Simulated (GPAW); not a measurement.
# SrHfO₃: electron bands

SrHfO₃ (space group Pm3̄m, No. 221), with a = 4.114 Å. These bands were taken from an LDA calculation by GPAW (a plane-wave cutoff of 600 eV). Dots are the computed points. Zero is the top of the valence band.

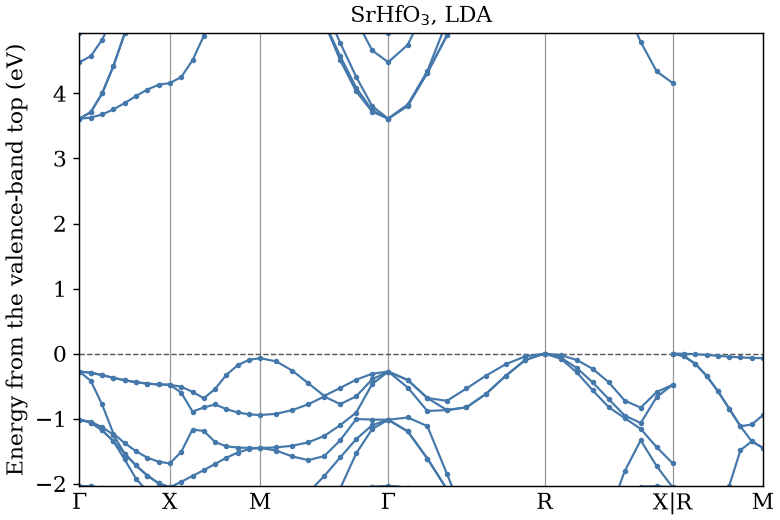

Along this path the valence-band top lies at R and the conduction-band bottom at Γ. The gap between them is 3.61 eV and indirect; the smallest vertical gap is 3.89 eV, at Γ. Gaps from LDA tend to fall short of measured ones, often by a third or more. The run leaves out spin–orbit coupling, which for Hf splits and shifts bands noticeably.

| point | highest filled (eV) | lowest empty (eV) | difference (eV) |
| --- | --- | --- | --- |
| Γ | −0.28 | 3.61 | 3.89 |
| X | −0.48 | 4.16 | 4.64 |
| M | −0.07 | 6.41 | 6.48 |
| R | 0.00 | 6.16 | 6.16 |

Some of these levels lie outside the frame of the plot.

Wall times in the study that this comes from, which may hold more runs than are used here (GPAW, LDA, SrHfO3, 5 atoms, cutoff 600 eV), all on 4 MPI ranks of Arm Neoverse V2, shared host:

| run | k-mesh | wall time |
| --- | --- | --- |
| SCF | 6×6×6 | 11 s |
| bands | – | 23 s |

Each time is that of one step. Some steps read the files of earlier runs, which need not all be listed here.
